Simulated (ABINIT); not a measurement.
# The band structure of BaH₂

BaH₂ (space group P6₃/mmc, No. 194), with a = 4.462 Å and c = 6.055 Å. These bands were taken from a PBEsol calculation by ABINIT (a plane-wave cutoff of 871 eV). Dots are the computed points. Zero is the top of the valence band.

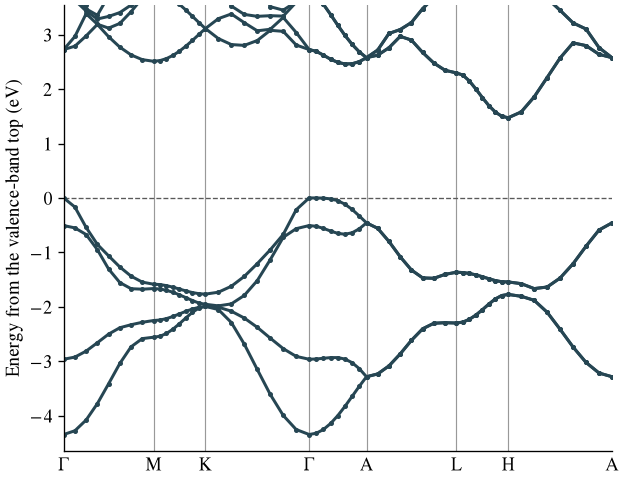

**Where on the path does the valence band peak?** At Γ.

**Where is the bottom of the conduction band?** At H.

**Is the gap on this path direct, and how large is it?** Indirect, 1.47 eV; the smallest vertical gap is 2.54 eV.

PBEsol as a rule gives too small a gap, so the measured one is probably larger. The run leaves out spin–orbit coupling, which splits some of these bands by up to a few tenths of an eV.

Measured cost of this study's runs, whether or not they are used above (ABINIT, PBEsol, BaH2, 6 atoms, cutoff 32 Ha), all on 4 MPI ranks of Arm Neoverse V2, shared host:

| run | k-mesh | wall time |
| --- | --- | --- |
| SCF | 6×6×4 | 20 s |
| bands | – | 29 s |

Each time is that of one step. Some steps read the files of earlier runs, which need not all be listed here.
